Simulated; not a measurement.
# Capture of an electron: V_F(2) in SrMgF₄

An F vacancy (V_F(2)) in SrMgF₄ (Cmc2₁), in a supercell of 216 atoms. It takes up an electron and goes from charge +1 to 0, without light: the energy goes into the lattice (PBEsol curves).

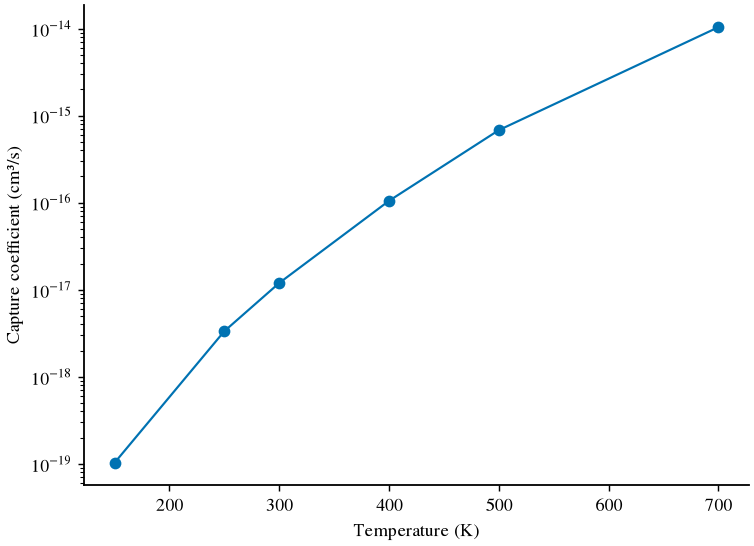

At 300 K the coefficient is 1.2 × 10⁻¹⁷ cm³/s. With 1 × 10¹⁶ such defects per cm³ a free electron would last about 8.4 s if nothing else caught it; capture with light isn't counted. From 150 to 700 K it changes by a factor of 100000, upwards, as is usual for capture by vibrations. Only one effective coordinate of the defect is counted, no long-range polar vibration of the host. In PBEsol each capture sets 0.97 eV free, which goes into vibrations; as the gap is too small there, the true figure may well be larger. Such rates depend exponentially on the curves, so errors of a power of ten or more are common, and a semilocal functional misplaces the level. The host's structure is taken as given; whether SrMgF₄ has it at room conditions isn't tested.

Unless a measurement is named, the values are calculated.

Measured cost of this study's runs, whether or not they are used above, on shared hosts:

| run | level | formula | atoms | charge | k-mesh | cutoff | hardware | runs | wall time |
| --- | --- | --- | --- | --- | --- | --- | --- | --- | --- |
| cell relaxation | PBEsol | SrMgF4 | 12 | 0 | 7×7×5 | 420 eV | 1 × NVIDIA GB200 (shared by up to 2 runs) with 12 threads of Arm Neoverse V2 | 1 | 6.2 s |
| DFPT phonons | PBEsol | SrMgF4 | 12 | 0 | 6×6×5 | 420 eV | 1 × NVIDIA GB200 (shared by up to 2 runs) with 12 threads of Arm Neoverse V2 | 1 | 20 s |
| SCF | PBEsol | SrMgF4 | 12 to 216 | 0 | 1×1×1 to 7×7×5 | 420 eV | 1 × NVIDIA GB200 (shared by up to 2 runs) with 12 threads of Arm Neoverse V2 | 3 | 1.1 to 3.1 s each |
| relaxation of atoms | PBEsol | SrMgF4; Sr36Mg36F143 | 36 to 216 | 0 to +1 | 1×1×1 to 1×3×2 | 420 eV | 1 × NVIDIA GB200 (shared by up to 2 runs) with 12 threads of Arm Neoverse V2 | 4 | 1.8 to 12 s each |
| relaxation of atoms | PBEsol, spin-polarised | Sr36Mg36F143 | 215 | 0 | 1×1×1 | 420 eV | 1 × NVIDIA GB200 (shared by up to 2 runs) with 12 threads of Arm Neoverse V2 | 1 | 20 s |
| SCF, from a saved state | PBEsol | Sr36Mg36F143 | 215 | +1 | 1×1×1 | 420 eV | 1 × NVIDIA GB200 (shared by up to 2 runs) with 12 threads of Arm Neoverse V2 | 10 | 2.2 to 5 s each |
| SCF, from a saved state | PBEsol, spin-polarised | Sr36Mg36F143 | 215 | 0 | 1×1×1 | 420 eV to 820 eV | 1 × NVIDIA GB200 (shared by up to 2 runs) with 12 threads of Arm Neoverse V2 | 14 | 3.2 to 7.1 s each |
| SCF and fields at the nuclei, from a saved state | PBEsol, spin-polarised | Sr36Mg36F143 | 215 | 0 | 1×1×1 | 420 eV | 1 × NVIDIA GB200 (shared by up to 2 runs) with 12 threads of Arm Neoverse V2 | 1 | 16 s |
| SCF and bands | PBEsol | SrMgF4 | 12 | 0 | 7×7×5 | 420 eV | 1 × NVIDIA GB200 (shared by up to 2 runs) with 12 threads of Arm Neoverse V2 | 2 | 3.1 to 4.3 s each |
| SCF | PBEsol, spin-polarised | Sr36Mg36F143 | 215 | 0 | 1×1×1 | 820 eV | 1 × NVIDIA GB200 (shared by up to 2 runs) with 12 threads of Arm Neoverse V2 | 1 | 11 s |
| SCF and states at listed k-points, from a saved state | PBEsol | SrMgF4 | 12 | 0 | 7×7×5 | 420 eV | 1 × NVIDIA GB200 (shared by up to 2 runs) with 12 threads of Arm Neoverse V2 | 1 | 1.6 s |
| capture-carriers (post-processing) | PBEsol | Sr36Mg36F143 | 215 | 0 | – | – | 12 threads of Arm Neoverse V2 | 1 | 0.69 s |

Each time is that of one step. Some steps read the files of earlier runs, which need not all be listed here.
